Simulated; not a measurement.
# An interface of Si on GaAs, part 2 of 2

The task, for GaAs: strain Si to the base's plane, then build the interface, and read its line-up and energy.

DFT PBE, scalar-relativistic, plane waves, PAW. Earlier steps stand in the parts before.

## (6) Relaxing the stack

The input, input.yaml:

```yaml
crystal:
  lattice:
    - [4.0626003765, 0.0, 0.0]
    - [-2.0313001882, 3.5183151314, 0.0]
    - [12.1879275517, -7.0367032528, 19.2511087137]
  atoms:
    - { symbol: As, position: [0.948054401, 0.051945599, 0.0259725301] }
    - { symbol: Ga, position: [0.1952333789, -0.1952333789, 0.069049261] }
    - { symbol: As, position: [0.9367703127, 0.0632296873, 0.1982794536] }
    - { symbol: Ga, position: [0.1839492906, -0.1839492906, 0.2413561845] }
    - { symbol: As, position: [0.9254862243, 0.0745137757, 0.3705863771] }
    - { symbol: Ga, position: [0.1726652022, -0.1726652022, 0.413663108] }
    - { symbol: Si, position: [0.9201955163, 0.0798044837, 0.5398978031] }
    - { symbol: Si, position: [0.1779559103, -0.1779559103, 0.5776850154] }
    - { symbol: Si, position: [0.9314796046, 0.0685203954, 0.7009242129] }
    - { symbol: Si, position: [0.1892399986, -0.1892399986, 0.7387114252] }
    - { symbol: Si, position: [0.942763693, 0.057236307, 0.8619506227] }
    - { symbol: Si, position: [0.200524087, -0.200524087, 0.899737835] }
basis:
  ecutwfc: 420
kpoints:
  mp_grid: { grid: [9, 9, 2] }
hamiltonian:
  xc: pbe
scf:
  occupations: { method: gaussian, width: 0.02 }
output:
  forces: true
  stress: true
  eigenvalues: true
  populations: true
  write_density: true
  write_potential: true
  elf: true
  volumetric_format: npy
relax:
  adjacent_minimum: "off"
  f_tol: 0.02
  max_steps: 70
  cell: { fix: [a, b, gamma], stress_tol: 0.15 }
```

Run with:

```
> dft run input.yaml --threads 1 --pin off --max-ram 2560MiB --backend cpu --events-out ev --progress --plain --runs-dir out
```

Log:

```text
Warning: 4 symmetry operations that the atoms keep within the bar at which the run's group was sought (crystal.symmetry.tolerance 1.0e-5, or twice it) were not taken beside the 2 unitary ones that the detection took (of a slab, those that keep its plane). If the more symmetric cell is meant, write the vectors of crystal.lattice to more decimals, or, with the positions in fractional coordinates, give it by lengths and angles (which lays the cell in the standard orientation, to which the deck's other Cartesian keys then refer), with the lengths that are meant to be equal typed equal, the angles likewise, and each angle that the symmetry fixes typed at its exact value (of a frozen-density pass: in the run whose state it reads). The detection then takes those 4 too, where the atoms keep them as a group. The lattice (crystal.lattice as typed, or as saved on a frozen-density pass laid at its state's geometry) misses each of them by more than the tolerance, the farthest off changing a squared length by the fraction 1.3e-5. The run does not impose them: its cell is that one, or, where this deck is also told that its lattice was moved onto its group, that cell laid onto the operations that were taken. If the cell is strained on purpose, what lies past the tolerance is rightly left out.
Warning: RAYON_NUM_THREADS=1 ignored (pool sized by the plan → 1); use --threads N
Engine: dft, x86_64-unknown-linux-gnu
Pseudopotentials: kind: paw
Pseudopotential: As, paw, valence charge 15, recommended cutoff 420 eV (normal), As.paw
Pseudopotential: Ga, paw, valence charge 13, recommended cutoff 420 eV (normal), Ga.paw
Pseudopotential: Si, paw, valence charge 4, recommended cutoff 420 eV (normal), Si.paw
Functional definition: PBE
  parameter kappa = 0.804
  parameter beta = 0.06672455060314922
  exchange = pbe_x(kappa = kappa, mu = beta*pi^2/3)
  correlation = pbe_c(beta = beta)
Crystal: 12 atoms, lattice volume = 275.166 Å³
Basis set: ecut = 420 eV, 5381 PW (Γ), exchange–correlation on 60×60×320 points (8 copies of the dense FFT grid, shifted against one another)
Bands: 66, of which v1, the nominal top of the filled ones, is band 54 counted from 1 (53 counted from 0)
Symmetry: 2 space group operations
Space group: Cm (ITA 8), of the structure as read, at distance tolerance 3.3e-5 Å
k-points: 50 of 162 (time reversal used)
Non-local potential: As, projectors of the file, l = 0: 2, l = 1: 2, l = 2: 3, l = 3: 1
Non-local potential: Ga, projectors of the file, l = 0: 2, l = 1: 2, l = 2: 3, l = 3: 1
Non-local potential: Si, projectors of the file, l = 0: 2, l = 1: 2, l = 2: 2
PAW form: soft (Blöchl's): semilocal exchange-correlation on the pseudo side does not see the compensation charge
PAW one-centre angular grid: As, 590 points (default); XC on 64 Gauss nodes
PAW one-centre angular grid: Ga, 590 points (default); XC on 64 Gauss nodes
PAW one-centre angular grid: Si, 110 points (default); XC on 64 Gauss nodes
Initial density: superposition of atomic densities (neutral atoms: chi_scale 0, normalization atom), corrected by the library's trained network
Initial wavefunctions: pseudopotential atomic-orbital guess
Functional: x = pbe(κ = 0.804, μ = 0.2195149727645171), c = pbe(β = 0.06672455060314922)
SCF iter   1: F=—  HF=-29733.846516 eV  |F-HF|=—  |Δ(HF+E_count)|=         —  Δρ=2.07e-3  dr2=2.44e-1  ethr=1.77e-3  ⟨swp⟩=6.7  Hψ=12977  notcnv=0  defer=13
preconditioner: auto → Resta (q_TF=auto, 2.335 Å⁻¹)  ε∞=3.9  [insulator: Δε(μ)=0.373 eV  Ē_g=11.598 eV  σ=0.020 eV  W_gap=1.00  n_scr=68 (ndim 8)  ℏωp=19.8 eV  f_vac=0.014  D(μ)=0.00/eV (n_scr^D=0)  ε∞_Penn≈3.9]
SCF iter   2: F=—  HF=-29733.821011 eV  |F-HF|=—  |Δ(HF+E_count)|=   2.55e-2  Δρ=1.79e-3  dr2=3.57e-2  ethr=2.26e-4  ⟨swp⟩=2.8  Hψ=4294  notcnv=0  defer=268
SCF iter   3: F=—  HF=-29733.817424 eV  |F-HF|=—  |Δ(HF+E_count)|=   3.59e-3  Δρ=9.19e-4  dr2=3.90e-3  ethr=3.31e-5  ⟨swp⟩=2.5  Hψ=3769  notcnv=0  defer=269
SCF iter   4: F=—  HF=-29733.817070 eV  |F-HF|=—  |Δ(HF+E_count)|=   3.54e-4  Δρ=2.14e-4  dr2=2.78e-4  ethr=3.61e-6  ⟨swp⟩=2.0  Hψ=4486  notcnv=0  defer=269
SCF iter   5: F=—  HF=-29733.817103 eV  |F-HF|=—  |Δ(HF+E_count)|=   3.29e-5  Δρ=1.02e-4  dr2=6.07e-5  ethr=2.58e-7  ⟨swp⟩=2.0  Hψ=5731  notcnv=0  defer=269
SCF iter   6: F=—  HF=-29733.817164 eV  |F-HF|=—  |Δ(HF+E_count)|=   6.06e-5  Δρ=4.06e-5  dr2=1.39e-5  ethr=5.62e-8  ⟨swp⟩=2.0  Hψ=5000  notcnv=0  defer=269
SCF iter   7: F=—  HF=-29733.817170 eV  |F-HF|=—  |Δ(HF+E_count)|=   6.80e-6  Δρ=1.69e-5  dr2=1.33e-6  ethr=1.29e-8  ⟨swp⟩=2.0  Hψ=5731  notcnv=0  defer=269
SCF iter   8: F=—  HF=-29733.817171 eV  |F-HF|=—  |Δ(HF+E_count)|=   7.15e-7  Δρ=6.77e-6  dr2=1.65e-7  ethr=1.23e-9  ⟨swp⟩=2.0  Hψ=5731  notcnv=0  defer=269
SCF iter   9: F=-29733.817171 eV  HF=-29733.817171 eV  |F-HF|=1.07e-8  |Δ(HF+E_count)|=   2.44e-7  Δρ=2.90e-6  dr2=3.87e-8  ethr=9.26e-11  ⟨swp⟩=15.4  Hψ=22614  notcnv=0
SCF 1 converged in 9 iterations: F = -29733.817171 eV  dr2 = 3.87e-8
relax step   1: F+E_penalty+E_count = -29733.81717135 eV  Δ(F+E_penalty+E_count) = +0.000e0 eV  max|allowed force component| = 3.201e-1 eV/Å  Δτ_max = 0.0000 Å  P = -2.692 GPa  Ω = 275.166 Å³  fix = [a, b, gamma]  reactions: a -3.865, b -3.865 GPa; gamma +2.231 GPa/rad  (9 SCF iters, dr2 threshold 1.00e-7 eV, accepted)
[... 13 lines left out ...]
relax step   2: F+E_penalty+E_count = -29733.82961141 eV  Δ(F+E_penalty+E_count) = -1.244e-2 eV  max|allowed force component| = 8.853e-2 eV/Å  Δτ_max = 0.0310 Å  P = -2.741 GPa  Ω = 275.389 Å³  energy of the carried Pulay correction = -3.485e-5 eV  fix = [a, b, gamma]  reactions: a -4.056, b -4.056 GPa; gamma +2.341 GPa/rad  (6 SCF iters, dr2 threshold 1.20e-6 eV, accepted)
[... 9 lines left out ...]
relax step   3: F+E_penalty+E_count = -29733.83056420 eV  Δ(F+E_penalty+E_count) = -9.528e-4 eV  max|allowed force component| = 8.236e-3 eV/Å  Δτ_max = 0.0116 Å  P = -2.697 GPa  Ω = 275.216 Å³  energy of the carried Pulay correction = -7.793e-6 eV  fix = [a, b, gamma]  reactions: a -4.050, b -4.050 GPa; gamma +2.337 GPa/rad  (5 SCF iters, dr2 threshold 4.90e-7 eV, accepted)
[... 10 lines left out ...]
relax step   4: F+E_penalty+E_count = -29733.83057374 eV  Δ(F+E_penalty+E_count) = -9.548e-6 eV  max|allowed force component| = 8.178e-3 eV/Å  Δτ_max = 0.0000 Å  P = -2.697 GPa  Ω = 275.216 Å³  fix = [a, b, gamma]  reactions: a -4.050, b -4.050 GPa; gamma +2.337 GPa/rad  stress off target by 8.74e-3 GPa on what of the cell is left free  SCF on the basis re-selected at this cell (its energy is not comparable with the rows above)  (5 SCF iters)
basis re-selected at this cell: Δ(F+E_penalty+E_count) = -9.548e-6 eV, ΔP = -0.000 GPa vs the last step (what re-selecting the basis moved, of the pressure what is left beyond the Pulay correction that the steps carried, after the strain that the cell walked since its last selection, with what the two solves' SCF thresholds leave and, on support functions, any second-order correction that the steps lacked; it is no measure of the basis error at this ecutwfc). This SCF's stress stands 8.74e-3 GPa from its target on what of the cell is left free (relax.cell.stress_tol is 1.50e-1 GPa) and its largest allowed force component is 8.18e-3 eV/Å (relax.f_tol is 2.00e-2 eV/Å): within both
SCF converged after 5 iterations
Free energy (F): -29733.830574 eV
Harris-Foulkes:  -29733.830574 eV  (|F-HF|=3.17e-10)
Internal energy: -29733.830574 eV  (E = F + TS)
E sigma→0 (E₀):  -29733.830574 eV
Fermi energy:    6.664827 eV
--- Per-component energies (eV) ---
  E_band       = -1034.218658
  E_kinetic    = 887.578227
  E_local      = -29812.419496  (includes V_loc(G=0)·N_el)
  E_nonlocal   = -585.383843
  E_hartree    = 14856.577713
  E_xc         = -770.733180
  E_vxc        = -685.165719  (∫ρ·V_xc dr)
  E_paw        = -14547.941795  (= ΣΔE_a)
  E_vpaw       = -551.983653  (= ΣTr[D̂ρ^β])
  E_aug_tail   = -0.000300  (compensation charges beyond the density's cutoff)
  E_ewald      = 238.492100
  E_smearing   = -0.000000  (= −TS)
  E_closure    = -0.000000  (closes the sum)
  Σ components = -29733.830574   (vs F -29733.830574, Δ=0.00e0)
--- Forces (eV/Å), atoms counted from 1 ---
  atom   1  As     0.00001335    -0.00000771    -0.00527911
  atom   2  Ga    -0.00000497     0.00000287    -0.00512857
  atom   3  As     0.00000915    -0.00000528     0.00212045
  atom   4  Ga    -0.00000039     0.00000022    -0.00688607
  atom   5  As    -0.00000651     0.00000376     0.00817789
  atom   6  Ga     0.00001050    -0.00000606     0.00274101
  atom   7  Si    -0.00001152     0.00000665    -0.00076818
  atom   8  Si     0.00001223    -0.00000706    -0.00198092
  atom   9  Si    -0.00000720     0.00000416     0.00635096
  atom  10  Si    -0.00000370     0.00000214    -0.00383047
  atom  11  Si    -0.00000053     0.00000030     0.00128060
  atom  12  Si    -0.00001051     0.00000607     0.00320221
  max |Σ_I F_I| component: 2.00e-7 eV/Å
--- Stress (GPa, compression-positive) ---
       -4.050257       0.000627      -0.000039
        0.000627      -4.049533       0.000023
       -0.000039       0.000023       0.008735
  P = ⅓ Tr σ = -2.6970 GPa (-26.970 kbar)
--- Band table (eV; the first three rows and the last of 50) ---
  k-point 0: bands = ["-29.0914", "-29.0773", "-29.0773", "-29.0572", "-29.0572", "-28.6704", "-28.6587", "-28.6586", "-28.6401", "-28.6401", "-28.3135", "-28.3016", "-28.3016", "-28.2826", "-28.2826", "-8.5714", "-8.5405", "-8.5405", "-8.4742", "-8.4742", "-8.2053", "-8.1743", "-8.1743", "-8.1086", "-8.1086", "-7.7566", "-7.7540", "-7.7540", "-7.6811", "-7.6811", "-6.1161", "-5.4103", "-4.7979", "-4.4660", "-3.8505", "-2.8990", "-0.0838", "1.3315", "1.3843", "4.0004", "4.1152", "4.7539", "4.7540", "5.2729", "5.2730", "5.5698", "5.5700", "5.9494", "5.9496", "6.0471", "6.0472", "6.4899", "6.4900", "6.5428", "6.7756", "7.2945", "7.5019", "7.5819", "8.0800", "8.1402", "8.9258", "8.9260", "9.4002", "9.4004", "9.5646", "9.7235"]
[... 3 lines left out ...]
--- Relaxed structure (3 steps of the walk, 3 accepted, 1 SCFs on fresh bases) ---
  F+E_penalty+E_count = -29733.83057374 eV   max|allowed force component| = 8.178e-3 eV/Å   (the final SCF, on the basis selected at the relaxed cell)
  cell:  # Å, volume = 275.2157 Å³
    - [4.062600376396414, 8.759445988107622e-12, 2.1965096005821203e-5]
    - [-2.031300188140621, 3.5183151314167644, -2.1965091339559482e-5]
    - [12.188031635559545, -7.036763345822989, 19.254680596800004]
  atoms:
    - { symbol: As, position: [0.9500613475068345, 0.04993865249316568, 0.0249650365720692] }
    - { symbol: Ga, position: [0.1945275408516338, -0.19452754085163376, 0.0693998554346181] }
    - { symbol: As, position: [0.9392641315533143, 0.060735868446685715, 0.1970232937918356] }
    - { symbol: Ga, position: [0.18405210965041302, -0.18405210965041313, 0.24129734528096597] }
    - { symbol: As, position: [0.9288202761624577, 0.07117972383754245, 0.3689164004541857] }
    - { symbol: Ga, position: [0.17254163340002682, -0.17254163340002682, 0.413723807660615] }
    - { symbol: Si, position: [0.9184484198173593, 0.08155158018264075, 0.5407735032757665] }
    - { symbol: Si, position: [0.17682369158681643, -0.1768236915868171, 0.5782535641214536] }
    - { symbol: Si, position: [0.9303188149399262, 0.06968118506007381, 0.7015105332748911] }
    - { symbol: Si, position: [0.18805917197242428, -0.18805917197242472, 0.7393081467117966] }
    - { symbol: Si, position: [0.9414120462481672, 0.05858795375183279, 0.8626313181822414] }
    - { symbol: Si, position: [0.19998843581062453, -0.19998843581062475, 0.9000110238395611] }
--- Löwdin populations: 12 sites ---
  site symbol       q [e]
     0     As     15.0085
     1     Ga     12.9571
     2     As     15.0170
     3     Ga     12.9429
     4     As     15.0107
     5     Ga     13.0041
     6     Si      3.9857
     7     Si      3.9420
     8     Si      3.9611
     9     Si      3.9717
    10     Si      3.9706
    11     Si      3.8900
  spilling = 0.003135 (of n_electrons = 108.000000)
```

Run time: 3.9 min. Hardware: 1 thread of Intel Xeon 6975P-C (Granite Rapids), shared host; peak memory 0.97 GiB.

Relaxation path:

| step | E - E(step 1) (eV/cell) | largest force component (eV/Å) | pressure (GPa) | volume (Å³) |
| --- | --- | --- | --- | --- |
| 1 | 0.0000 | 0.3201 | -2.69 | 275.17 |
| 2 | -0.0124 | 0.0885 | -2.74 | 275.39 |
| 3 | -0.0134 | 0.0082 | -2.70 | 275.22 |
| 4 | -0.0134 | 0.0082 | -2.70 | 275.22 |

Step 1 is the start. Step 4 repeats the geometry before it on a plane-wave basis chosen anew for that cell, so its energy need not be comparable with the rows above.

|  | before | after | change |
| --- | --- | --- | --- |
| a (Å) | 4.063 | 4.063 | 0.0 % |
| b (Å) | 4.063 | 4.063 | 0.0 % |
| c (Å) | 23.847 | 23.850 | 0.0 % |
| volume (Å³/atom) | 22.93 | 22.93 | 0.0 % |
| shortest distance (Å) | 2.372 | 2.373 | 0.0 % |
| space group (0.01 Å) | P3m1 | P3m1 | same |

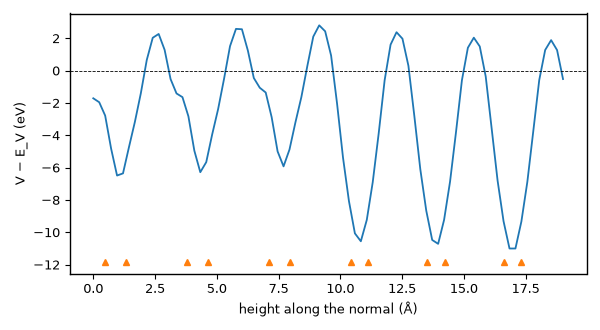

Plane-averaged electrostatic potential energy of an electron across the stack, counted from the valence-band top; triangles mark the atomic planes.

Per atom:

| atom | Löwdin electrons |
| --- | --- |
| As1 | 15.01 |
| Ga2 | 12.96 |
| As3 | 15.02 |
| Ga4 | 12.94 |
| As5 | 15.01 |
| Ga6 | 13.00 |
| Si7 | 3.99 |
| Si8 | 3.94 |
| Si9 | 3.96 |
| Si10 | 3.97 |
| Si11 | 3.97 |
| Si12 | 3.89 |

The Löwdin counts miss 0.34 of the 108 electrons, which the atomic orbitals do not span, so they are no charges.

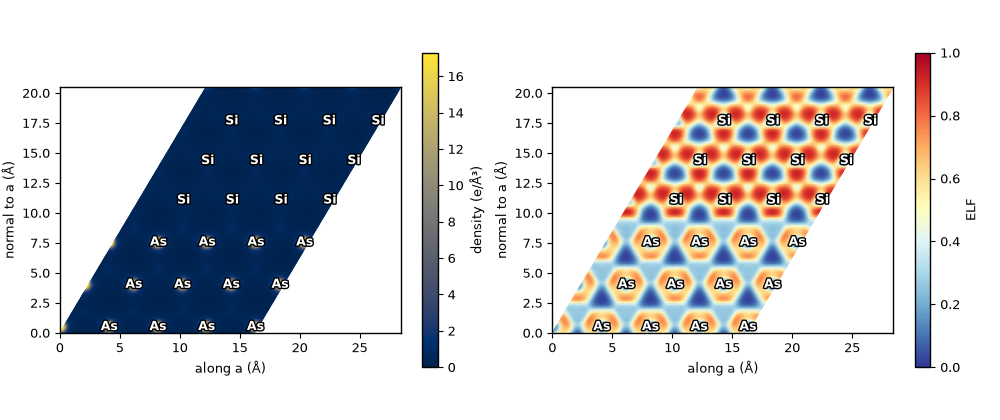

Density (left) and ELF (right) in a lattice plane of the grid's cell (edges 4.06 and 23.85 Å, at 0.050 of the third edge), which holds As and Si. Only atoms in the plane are labelled; the density scale stops at 17.29 e/Å³. Both are smooth fields of the valence electrons: close to the nuclei they are not physical.

Maxima of ELF outside the ion cores: 0.95 on the Si–Si line, 1.2 Å from Si; 0.94 on the Si–Ga line, 1.0 Å from Si; 0.89 on the Si–As line, 1.0 Å from Si.

The plane's vectors are held, so a pressure remains.

## (7) Line-up and energies

| quantity | value |
| --- | --- |
| distance across the interface (one of the two) | 2.45 Å |
| slope of the mean potential in base and film | +0.122, -0.108 eV/Å |
| excess energy, both interfaces | 0.27 J/m² |
| gap of the stack on the mesh | 0.22 eV |

## (8) What came out

What follows sums up all 2 parts.

```
                                quantity           value
strain of the film in the plane (xx, yy)  +5.0 %, +5.0 %
               strain energy of the film     61 meV/atom
          excess energy, both interfaces       0.27 J/m²
            gap of the stack on the mesh         0.22 eV
```

**Reading.** The mean potential slopes too steeply across these thin layers for an offset or barrier to be read. Against the base's bulk and the strained film's bulk the cell costs 0.27 J/m² for its two interfaces. Gaps are read on the k points sampled, so a crossing between them can be missed.
